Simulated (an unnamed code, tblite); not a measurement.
# Cis-Ni(H2O)2(acac)2 (C₁₀H₁₈NiO₆): spin-state energies by level

Is the triplet the ground state of cis-Ni(H2O)2(acac)2 (C₁₀H₁₈NiO₆)? Other spin states are computed and compared level by level.

Method: as each input shows; program: unnamed code, Gaussian basis.

Plan: singlet, relaxed (GFN1-xTB, GFN2-xTB, PBE0-D4/def2-TZVP, PBE-D4/def2-TZVP, r2SCAN-D4/def2-TZVP, CAM-B3LYP-D4/def2-TZVP, r2SCAN0-D4/def2-TZVP, r2SCANh-D4/def2-TZVP, PBE+5HF/def2-SVP, PBE+10HF/def2-SVP, PBE+15HF/def2-SVP, PBE+35HF/def2-SVP, PBE+50HF/def2-SVP, MP2/def2-SVP, RPA/def2-SVP); the triplet's energies come from earlier runs.

1 further run of the same task is left out (it didn't finish).

### Step 1. The geometry

The triplet was relaxed beforehand with PBE-D4/def2-SVP.

35 atoms, charge 0, spin multiplicity 3.

Atoms are counted from 1 here; the program's logs count them from 0.

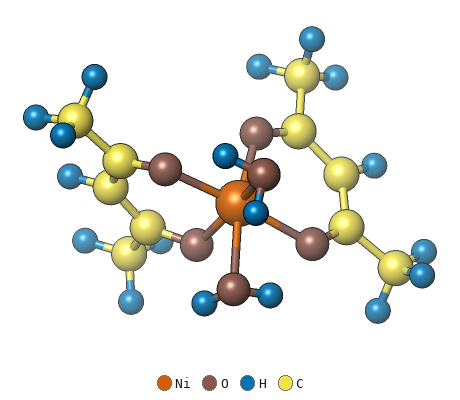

The structure; nickel orange, oxygen brown, hydrogen blue, carbon yellow.

Formally the metal is d8. No spin-orbit coupling is included.

### Step 2. Relaxing the singlet

File in.yaml:

```yaml
crystal:
  periodic: [false, false, false]
  atoms:
    - {symbol: Ni, position_ang: [0.838853, 0.028250, 0.691925]}
    - {symbol: O, position_ang: [0.938417, -0.440230, 2.905279]}
    - {symbol: H, position_ang: [0.907668, -1.364182, 2.548279]}
    - {symbol: H, position_ang: [-0.009017, -0.220091, 3.014518]}
    - {symbol: O, position_ang: [2.954219, 0.468240, 1.044400]}
    - {symbol: H, position_ang: [2.860066, 0.337513, 2.011529]}
    - {symbol: H, position_ang: [2.713376, 1.419075, 0.941451]}
    - {symbol: O, position_ang: [-1.142587, -0.052450, 0.963494]}
    - {symbol: C, position_ang: [-1.904413, 0.940802, 0.694312]}
    - {symbol: C, position_ang: [-3.382731, 0.614570, 0.617290]}
    - {symbol: C, position_ang: [-1.485507, 2.277294, 0.477169]}
    - {symbol: C, position_ang: [-0.156376, 2.753655, 0.581731]}
    - {symbol: C, position_ang: [0.123313, 4.227475, 0.379714]}
    - {symbol: O, position_ang: [0.862272, 2.027676, 0.851969]}
    - {symbol: H, position_ang: [-4.018825, 1.505743, 0.462283]}
    - {symbol: H, position_ang: [-3.550695, -0.101876, -0.213901]}
    - {symbol: H, position_ang: [-3.695195, 0.095281, 1.546474]}
    - {symbol: H, position_ang: [-2.264781, 3.015625, 0.244063]}
    - {symbol: H, position_ang: [-0.793446, 4.825672, 0.224041]}
    - {symbol: H, position_ang: [0.789822, 4.351633, -0.499476]}
    - {symbol: H, position_ang: [0.675748, 4.624400, 1.256109]}
    - {symbol: O, position_ang: [0.983528, -1.956677, 0.800749]}
    - {symbol: C, position_ang: [0.763344, -2.727955, -0.201213]}
    - {symbol: C, position_ang: [0.724249, -4.207877, 0.114462]}
    - {symbol: C, position_ang: [0.574607, -2.295206, -1.531074]}
    - {symbol: C, position_ang: [0.610046, -0.949363, -1.991447]}
    - {symbol: C, position_ang: [0.457127, -0.687469, -3.477652]}
    - {symbol: O, position_ang: [0.774491, 0.091478, -1.274673]}
    - {symbol: H, position_ang: [0.531572, -4.834074, -0.775891]}
    - {symbol: H, position_ang: [1.688493, -4.513305, 0.571236]}
    - {symbol: H, position_ang: [-0.062804, -4.402123, 0.872607]}
    - {symbol: H, position_ang: [0.406973, -3.073934, -2.287450]}
    - {symbol: H, position_ang: [0.187381, -1.593094, -4.052228]}
    - {symbol: H, position_ang: [1.411308, -0.282073, -3.876413]}
    - {symbol: H, position_ang: [-0.310484, 0.097585, -3.633665]}
basis:
  gaussian: {orbitals: def2-SVP}
hamiltonian: {xc: pbe, dispersion: d4}
scf: {lower_state_search: "off"}
output: {orbitals: {seedname: orbitals}}
relax: {f_tol: 0.03, max_steps: 70}
```

On the command line:

```bash
> dft run in.yaml --threads 2 --pin off --events-out ev --progress --plain --max-ram 22528MiB --backend cuda --devices 0, --max-vram 18GiB
```

Standard output:

```text
Functional definition: PBE
  name "PBE"
  cite "Perdew, Burke & Ernzerhof, Phys. Rev. Lett. 77, 3865 (1996) doi:10.1103/PhysRevLett.77.3865"
  parent pbe
  parameter kappa = 0.804
  parameter beta = 0.06672455060314922
  exchange = pbe_x(kappa = kappa, mu = beta*pi^2/3)
  correlation = pbe_c(beta = beta)
these checks for a lower state are left out or cut short: stability, starts, cluster_reference, orbital_swaps, neighbouring_geometries, increment
3874 factors; their error is unknown
mean field evaluation 1: about -63901.9837 eV, gradient 1.3e2 eV
mean field evaluation 2: about -63822.9738 eV, gradient 2.3e2 eV
mean field evaluation 4: about -63914.6122 eV, gradient 1.0e2 eV
mean field evaluation 8: about -63934.8770 eV, gradient 3.2e1 eV
mean field evaluation 16: about -63936.5090 eV, gradient 2.6e-2 eV
mean field -63936.33093056 eV, -2349.6168240966 hartree, gradient 2.4e-6 eV, S^2 0.000000; 0 other end points of the search recorded, 0 dependent functions left out
the calculation of the forces begins
reference -63936.33100298 eV, -2349.6168267580 hartree; 77, 77 occupied and 268, 268 virtual orbitals, 3874 factors
relax step   1: F+E_penalty+E_count = -63937.42869685 eV  Δ(F+E_penalty+E_count) = +0.000e0 eV  max|allowed force component| = 1.374e0 eV/Å  Δτ_max = 0.0000 Å  (56 SCF iters, accepted)
these checks for a lower state are left out or cut short: stability, starts, cluster_reference, orbital_swaps, neighbouring_geometries, increment
3874 factors; their error is unknown
mean field -63936.59521403 eV, -2349.6265363348 hartree, gradient 2.4e-6 eV, S^2 0.000000; 0 other end points of the search recorded, 0 dependent functions left out
the calculation of the forces begins
reference -63936.59528616 eV, -2349.6265389856 hartree; 77, 77 occupied and 268, 268 virtual orbitals, 3874 factors
relax step   2: F+E_penalty+E_count = -63937.69351929 eV  Δ(F+E_penalty+E_count) = -2.648e-1 eV  max|allowed force component| = 1.002e0 eV/Å  Δτ_max = 0.1061 Å  (35 SCF iters, accepted)
these checks for a lower state are left out or cut short: stability, starts, cluster_reference, orbital_swaps, neighbouring_geometries, increment
3874 factors; their error is unknown
mean field evaluation 32: about -63936.9678 eV, gradient 4.3e-2 eV
mean field -63936.78092188 eV, -2349.6333609726 hartree, gradient 2.5e-6 eV, S^2 0.000000; 0 other end points of the search recorded, 0 dependent functions left out
the calculation of the forces begins
reference -63936.78099330 eV, -2349.6333635971 hartree; 77, 77 occupied and 268, 268 virtual orbitals, 3874 factors
relax step   3: F+E_penalty+E_count = -63937.88580466 eV  Δ(F+E_penalty+E_count) = -1.923e-1 eV  max|allowed force component| = 8.483e-1 eV/Å  Δτ_max = 0.1917 Å  (33 SCF iters, accepted)
[... from here on, the SCF cycles and remarks between the steps are left out ...]
relax step   4: F+E_penalty+E_count = -63937.93898758 eV  Δ(F+E_penalty+E_count) = -5.318e-2 eV  max|allowed force component| = 1.526e0 eV/Å  Δτ_max = 0.1748 Å  (37 SCF iters, accepted)
relax step   5: F+E_penalty+E_count = -63938.03221226 eV  Δ(F+E_penalty+E_count) = -9.322e-2 eV  max|allowed force component| = 9.201e-1 eV/Å  Δτ_max = 0.1505 Å  (32 SCF iters, accepted)
relax step   6: F+E_penalty+E_count = -63938.12383133 eV  Δ(F+E_penalty+E_count) = -9.162e-2 eV  max|allowed force component| = 8.529e-1 eV/Å  Δτ_max = 0.1962 Å  (32 SCF iters, accepted)
relax step   7: F+E_penalty+E_count = -63938.17735670 eV  Δ(F+E_penalty+E_count) = -5.353e-2 eV  max|allowed force component| = 6.805e-1 eV/Å  Δτ_max = 0.1982 Å  (31 SCF iters, accepted)
relax step   8: F+E_penalty+E_count = -63938.23257912 eV  Δ(F+E_penalty+E_count) = -5.522e-2 eV  max|allowed force component| = 2.497e-1 eV/Å  Δτ_max = 0.1950 Å  (39 SCF iters, accepted)
relax step   9: F+E_penalty+E_count = -63938.30218951 eV  Δ(F+E_penalty+E_count) = -6.961e-2 eV  max|allowed force component| = 3.276e-1 eV/Å  Δτ_max = 0.1973 Å  (38 SCF iters, accepted)
relax step  10: F+E_penalty+E_count = -63938.38276206 eV  Δ(F+E_penalty+E_count) = -8.057e-2 eV  max|allowed force component| = 4.775e-1 eV/Å  Δτ_max = 0.1960 Å  (35 SCF iters, accepted)
relax step  11: F+E_penalty+E_count = -63938.45741450 eV  Δ(F+E_penalty+E_count) = -7.465e-2 eV  max|allowed force component| = 4.410e-1 eV/Å  Δτ_max = 0.1945 Å  (36 SCF iters, accepted)
relax step  12: F+E_penalty+E_count = -63938.51711697 eV  Δ(F+E_penalty+E_count) = -5.970e-2 eV  max|allowed force component| = 2.784e-1 eV/Å  Δτ_max = 0.1950 Å  (35 SCF iters, accepted)
relax step  13: F+E_penalty+E_count = -63938.57587894 eV  Δ(F+E_penalty+E_count) = -5.876e-2 eV  max|allowed force component| = 2.158e-1 eV/Å  Δτ_max = 0.1950 Å  (36 SCF iters, accepted)
relax step  14: F+E_penalty+E_count = -63938.62739063 eV  Δ(F+E_penalty+E_count) = -5.151e-2 eV  max|allowed force component| = 1.932e-1 eV/Å  Δτ_max = 0.1929 Å  (31 SCF iters, accepted)
relax step  15: F+E_penalty+E_count = -63938.67171645 eV  Δ(F+E_penalty+E_count) = -4.433e-2 eV  max|allowed force component| = 2.402e-1 eV/Å  Δτ_max = 0.1950 Å  (29 SCF iters, accepted)
relax step  16: F+E_penalty+E_count = -63938.70891286 eV  Δ(F+E_penalty+E_count) = -3.720e-2 eV  max|allowed force component| = 3.013e-1 eV/Å  Δτ_max = 0.1990 Å  (29 SCF iters, accepted)
relax step  17: F+E_penalty+E_count = -63938.74050683 eV  Δ(F+E_penalty+E_count) = -3.159e-2 eV  max|allowed force component| = 2.276e-1 eV/Å  Δτ_max = 0.1933 Å  (25 SCF iters, accepted)
relax step  18: F+E_penalty+E_count = -63938.76090126 eV  Δ(F+E_penalty+E_count) = -2.039e-2 eV  max|allowed force component| = 2.573e-1 eV/Å  Δτ_max = 0.1951 Å  (24 SCF iters, accepted)
relax step  19: F+E_penalty+E_count = -63938.77670194 eV  Δ(F+E_penalty+E_count) = -1.580e-2 eV  max|allowed force component| = 2.900e-1 eV/Å  Δτ_max = 0.1510 Å  (24 SCF iters, accepted)
relax step  20: F+E_penalty+E_count = -63938.79137417 eV  Δ(F+E_penalty+E_count) = -1.467e-2 eV  max|allowed force component| = 2.533e-1 eV/Å  Δτ_max = 0.1047 Å  (24 SCF iters, accepted)
relax step  21: F+E_penalty+E_count = -63938.80173831 eV  Δ(F+E_penalty+E_count) = -1.036e-2 eV  max|allowed force component| = 1.559e-1 eV/Å  Δτ_max = 0.1342 Å  (24 SCF iters, accepted)
relax step  22: F+E_penalty+E_count = -63938.80640269 eV  Δ(F+E_penalty+E_count) = -4.664e-3 eV  max|allowed force component| = 1.266e-1 eV/Å  Δτ_max = 0.1333 Å  (24 SCF iters, accepted)
relax step  23: F+E_penalty+E_count = -63938.80958060 eV  Δ(F+E_penalty+E_count) = -3.178e-3 eV  max|allowed force component| = 5.889e-2 eV/Å  Δτ_max = 0.0559 Å  (24 SCF iters, accepted)
relax step  24: F+E_penalty+E_count = -63938.81166912 eV  Δ(F+E_penalty+E_count) = -2.089e-3 eV  max|allowed force component| = 4.505e-2 eV/Å  Δτ_max = 0.0492 Å  (24 SCF iters, accepted)
relax step  25: F+E_penalty+E_count = -63938.79310995 eV  Δ(F+E_penalty+E_count) = +1.856e-2 eV  max|allowed force component| = 1.138e0 eV/Å  Δτ_max = 0.1524 Å  (24 SCF iters, rejected (line search))
relax step  26: F+E_penalty+E_count = -63938.81474619 eV  Δ(F+E_penalty+E_count) = -3.077e-3 eV  max|allowed force component| = 4.077e-2 eV/Å  Δτ_max = 0.0762 Å  (25 SCF iters, accepted)
relax step  27: F+E_penalty+E_count = -63938.81641707 eV  Δ(F+E_penalty+E_count) = -1.671e-3 eV  max|allowed force component| = 3.341e-1 eV/Å  Δτ_max = 0.0951 Å  (24 SCF iters, accepted)
relax step  28: F+E_penalty+E_count = -63938.82103232 eV  Δ(F+E_penalty+E_count) = -4.615e-3 eV  max|allowed force component| = 8.353e-2 eV/Å  Δτ_max = 0.1313 Å  (25 SCF iters, accepted)
relax step  29: F+E_penalty+E_count = -63938.82037195 eV  Δ(F+E_penalty+E_count) = +6.604e-4 eV  max|allowed force component| = 4.628e-1 eV/Å  Δτ_max = 0.1097 Å  (24 SCF iters, rejected (line search))
relax step  30: F+E_penalty+E_count = -63938.82316509 eV  Δ(F+E_penalty+E_count) = -2.133e-3 eV  max|allowed force component| = 7.951e-2 eV/Å  Δτ_max = 0.0549 Å  (25 SCF iters, accepted)
relax step  31: F+E_penalty+E_count = -63938.82456160 eV  Δ(F+E_penalty+E_count) = -1.397e-3 eV  max|allowed force component| = 2.251e-1 eV/Å  Δτ_max = 0.0747 Å  (24 SCF iters, accepted)
relax step  32: F+E_penalty+E_count = -63938.82625178 eV  Δ(F+E_penalty+E_count) = -1.690e-3 eV  max|allowed force component| = 1.179e-1 eV/Å  Δτ_max = 0.0164 Å  (26 SCF iters, accepted)
relax step  33: F+E_penalty+E_count = -63938.82650200 eV  Δ(F+E_penalty+E_count) = -2.502e-4 eV  max|allowed force component| = 6.737e-2 eV/Å  Δτ_max = 0.0538 Å  (25 SCF iters, accepted)
relax step  34: F+E_penalty+E_count = -63938.82776922 eV  Δ(F+E_penalty+E_count) = -1.267e-3 eV  max|allowed force component| = 3.823e-2 eV/Å  Δτ_max = 0.0318 Å  (25 SCF iters, accepted)
relax step  35: F+E_penalty+E_count = -63938.82937861 eV  Δ(F+E_penalty+E_count) = -1.609e-3 eV  max|allowed force component| = 7.209e-2 eV/Å  Δτ_max = 0.0949 Å  (23 SCF iters, accepted)
relax step  36: F+E_penalty+E_count = -63938.83020606 eV  Δ(F+E_penalty+E_count) = -8.274e-4 eV  max|allowed force component| = 4.772e-2 eV/Å  Δτ_max = 0.0341 Å  (25 SCF iters, accepted)
relax step  37: F+E_penalty+E_count = -63938.83110619 eV  Δ(F+E_penalty+E_count) = -9.001e-4 eV  max|allowed force component| = 2.584e-2 eV/Å  Δτ_max = 0.0511 Å  (25 SCF iters, accepted)
relax step  38: F+E_penalty+E_count = -63938.83146934 eV  Δ(F+E_penalty+E_count) = -3.632e-4 eV  max|allowed force component| = 2.064e-2 eV/Å  Δτ_max = 0.0419 Å  (24 SCF iters, accepted)
these checks for a lower state are left out or cut short: stability, starts, cluster_reference, orbital_swaps, neighbouring_geometries, increment
3874 factors; their error is unknown
mean field -63937.73512293 eV, -2349.6684272142 hartree, gradient 2.4e-6 eV, S^2 0.000000; 0 other end points of the search recorded, 0 dependent functions left out
the calculation of the forces begins
reference -63937.73519287 eV, -2349.6684297843 hartree; 77, 77 occupied and 268, 268 virtual orbitals, 3874 factors
relax step  39: F+E_penalty+E_count = -63938.83163167 eV  Δ(F+E_penalty+E_count) = -1.623e-4 eV  max|allowed force component| = 2.120e-2 eV/Å  Δτ_max = 0.0393 Å  (25 SCF iters, accepted)
Total energy: -63938.83170160 eV, -2349.7087257371 hartree
Atom 0 at    -0.194739     0.087715    -0.505638 Å, force    -0.002170     0.000510     0.002422 eV/Å
Atom 1 at    -0.096281    -1.341346     2.825443 Å, force    -0.002980    -0.007313    -0.017848 eV/Å
Atom 2 at     0.280427    -2.179303     2.499218 Å, force    -0.003520     0.013708     0.007495 eV/Å
Atom 3 at    -0.694068    -1.082649     2.078866 Å, force     0.005050    -0.003045     0.010362 eV/Å
Atom 4 at     1.542811     0.536272     1.525129 Å, force    -0.000492     0.001947    -0.003489 eV/Å
Atom 5 at     1.065905    -0.120284     2.096544 Å, force     0.001899    -0.008977     0.002835 eV/Å
Atom 6 at     1.149659     1.382279     1.808675 Å, force    -0.000896     0.001915    -0.000292 eV/Å
Atom 7 at    -1.355836     0.201866     0.960408 Å, force    -0.000580     0.006289    -0.004824 eV/Å
Atom 8 at    -1.685134     1.291402     1.570217 Å, force     0.014999    -0.003991     0.001874 eV/Å
Atom 9 at    -2.445208     1.087308     2.856539 Å, force    -0.003994     0.003243    -0.002891 eV/Å
Atom 10 at    -1.376391     2.581643     1.105091 Å, force    -0.008788     0.003499    -0.000499 eV/Å
Atom 11 at    -0.705863     2.816922    -0.121092 Å, force     0.005884    -0.006611     0.002957 eV/Å
Atom 12 at    -0.508217     4.229372    -0.619968 Å, force     0.002162     0.014869    -0.007744 eV/Å
Atom 13 at    -0.229107     1.907119    -0.882210 Å, force     0.000408     0.007128     0.005172 eV/Å
Atom 14 at    -2.663340     2.039570     3.372507 Å, force    -0.002610     0.000655     0.000839 eV/Å
Atom 15 at    -3.399194     0.561280     2.645869 Å, force    -0.000563    -0.003626     0.001389 eV/Å
Atom 16 at    -1.855476     0.425103     3.523692 Å, force     0.001477    -0.001399     0.000822 eV/Å
Atom 17 at    -1.723704     3.445009     1.687497 Å, force    -0.001588    -0.002333    -0.002787 eV/Å
Atom 18 at    -0.956730     4.983574     0.052863 Å, force     0.010826    -0.015228    -0.015350 eV/Å
Atom 19 at    -0.953288     4.327039    -1.631646 Å, force     0.008006     0.003709     0.021084 eV/Å
Atom 20 at     0.577356     4.432627    -0.729788 Å, force    -0.021205    -0.003275    -0.001603 eV/Å
Atom 21 at    -0.158935    -1.727432    -0.111628 Å, force     0.002760    -0.003583    -0.000139 eV/Å
Atom 22 at     0.469956    -2.629264    -0.782094 Å, force    -0.001859    -0.000505     0.003412 eV/Å
Atom 23 at     0.368283    -4.024016    -0.209021 Å, force     0.001839    -0.001403     0.001463 eV/Å
Atom 24 at     1.218551    -2.389500    -1.947462 Å, force     0.003188     0.000013    -0.001038 eV/Å
Atom 25 at     1.369352    -1.098549    -2.502641 Å, force    -0.012148     0.000852    -0.005338 eV/Å
Atom 26 at     2.189066    -0.896178    -3.755375 Å, force     0.002982     0.000840     0.001016 eV/Å
Atom 27 at     0.853163    -0.029098    -2.023462 Å, force     0.005558    -0.002910    -0.000226 eV/Å
Atom 28 at     0.760603    -4.792386    -0.899977 Å, force    -0.001298     0.003082     0.002908 eV/Å
Atom 29 at     0.947721    -4.081413     0.737613 Å, force    -0.003928     0.000195    -0.002685 eV/Å
Atom 30 at    -0.687266    -4.252301     0.039829 Å, force     0.001711    -0.000490    -0.000988 eV/Å
Atom 31 at     1.707920    -3.237593    -2.443562 Å, force     0.000340     0.001804     0.001468 eV/Å
Atom 32 at     2.588369    -1.845229    -4.156685 Å, force    -0.000415     0.001000     0.000783 eV/Å
Atom 33 at     3.031492    -0.209065    -3.534801 Å, force    -0.000058    -0.000054    -0.001551 eV/Å
Atom 34 at     1.568155    -0.400506    -4.528947 Å, force     0.000005    -0.000519     0.000991 eV/Å
Dipole moment:    -0.201122    -0.070766    -0.134530 e Å
Checks for a lower state left out: stability, starts, cluster_reference, orbital_swaps, neighbouring_geometries, increment
```

It took 2.9 min on 1 × H100 (card shared with other runs) with 2 threads of AMD EPYC 7R13, shared host.

The steps of the relaxation: (not every step is listed) (the energy doesn't fall at every step)

```tsv
step	energy from step 1 (eV)	largest force component (eV/Å)
1	0.0000	1.3736
2	-0.2648	1.0016
3	-0.4571	0.8483
4	-0.5103	1.5261
5	-0.6035	0.9201
6	-0.6951	0.8529
7	-0.7487	0.6805
8	-0.8039	0.2497
9	-0.8735	0.3276
11	-1.0287	0.4410
13	-1.1472	0.2158
15	-1.2430	0.2402
17	-1.3118	0.2276
19	-1.3480	0.2900
21	-1.3730	0.1559
23	-1.3809	0.0589
25	-1.3644	1.1383
27	-1.3877	0.3341
29	-1.3917	0.4628
31	-1.3959	0.2251
33	-1.3978	0.0674
34	-1.3991	0.0382
35	-1.4007	0.0721
36	-1.4015	0.0477
37	-1.4024	0.0258
38	-1.4028	0.0206
39	-1.4029	0.0212
```

The force was under the threshold of 0.03 eV/Å already at step 37, but the program went on to step 39.

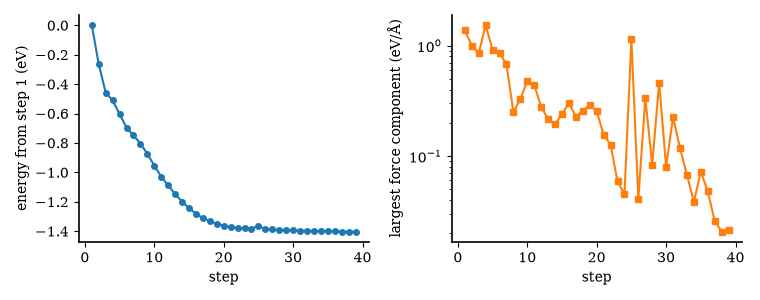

Energy and largest force along the relaxation.

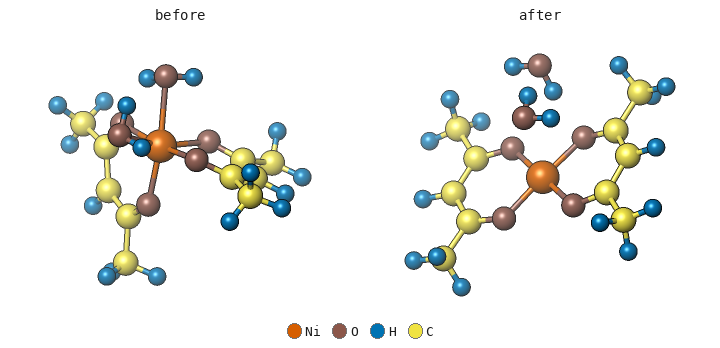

Before and after, at one scale.

Distances of close pairs at the start and the end, largest changes first:

```tsv
bond	before (Å)	after (Å)	change (Å)
Ni1–O2	2.265	3.626	+1.361
Ni1–O5	2.189	2.710	+0.521
Ni1–O14	2.006	1.858	-0.148
Ni1–O22	1.993	1.858	-0.135
Ni1–O8	2.002	1.874	-0.128
Ni1–O28	1.969	1.848	-0.121
O2–H3	0.991	0.975	-0.016
O5–H6	0.980	0.992	+0.012
```

Contacts that opened: Ni1–O2 2.26 to 3.63 Å, Ni1–O5 2.19 to 2.71 Å.

### Step 3. Singlet, GFN1-xTB

Tight binding, by tblite at 300 K electronic temperature and without a spin-polarisation term:

```python
tblite.interface.Calculator('GFN1-xTB', numbers, positions, charge=0, uhf=0).singlepoint()
```

Energy -1721.6074 eV, HOMO -10.40 eV, LUMO -8.46 eV; 0.083 s.

### Step 4. Singlet, GFN2-xTB

Tight binding, by tblite at 300 K electronic temperature and without a spin-polarisation term:

```python
tblite.interface.Calculator('GFN2-xTB', numbers, positions, charge=0, uhf=0).singlepoint()
```

Energy -1628.9970 eV, HOMO -9.50 eV, LUMO -7.42 eV; 0.046 s.

[end of part 1 of 2]
